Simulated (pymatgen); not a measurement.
# What a change of the lattice constants does to the lines of Rb₂S

Rb₂S (space group Pnma, No. 62), a = 8.167 Å, b = 5.101 Å and c = 9.957 Å. Kinematic patterns for X-rays of 0.4138 Å, computed for this cell and for copies with all axes scaled by −2.0 % and +2.0 %.

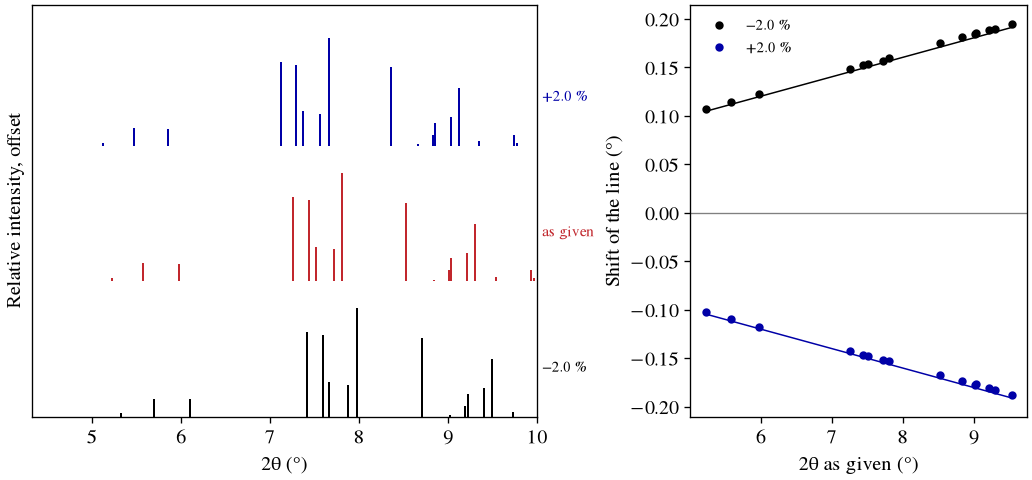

When every axis shrinks by 2.0 %, (011) at 5.22° moves by 0.11° and (004) at 9.54° by 0.20°. Differentiating Bragg's law gives Δ(2θ) = −2 tan θ · Δd/d (the curves on the right), so the same strain shifts lines at high angles most. That's why lattice constants are best taken from them. Rb₂S normally takes another structure (Fm3̄m).

Wall times of the underlying runs (pymatgen, X-ray powder pattern, Rb2S): 3 runs, 1.1 to 1.2 s each, on 1 thread of Arm Neoverse V2, shared host.
